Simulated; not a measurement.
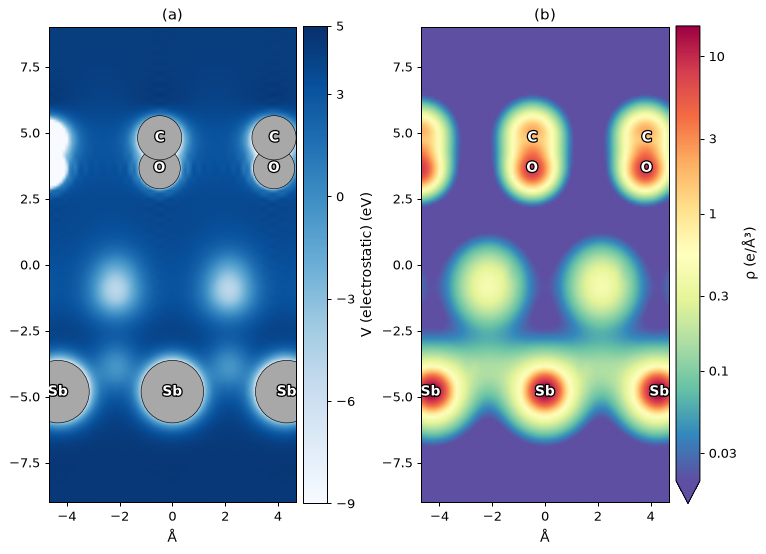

Figure. Ga2Sb2CO (slab). (a) electrostatic potential energy of an electron; (b) valence electron density on the (010) plane of the calculation cell, a cut from vacuum to vacuum. Grey discs cover the atomic cores in the potential map.

Not relaxed (largest force 1.5 eV/Å); PAW files of the earlier set (soft_1).

Level of theory: DFT PBE+D3(BJ), scalar-relativistic, plane waves, PAW.

Core electrons are frozen (PAW), and the valence fields are smoothed inside the atomic spheres.

### What do the fields say about this system?

The plane passes through Sb, O and C nuclei.
C–O (1.15 Å): the density is about 4 e/Å³ at the midpoint.
The density dies away to nearly zero in the vacuum.
Outside the cores the potential energy rises away from the atoms and is highest in the vacuum; its zero is arbitrary.

The PBE+D3(BJ) single point behind this (6 atoms in its input) took 50 s (wall time) on one thread of Arm Neoverse V1, with a peak memory of 0.6 GiB. The host was shared with other jobs. The program was a development build.
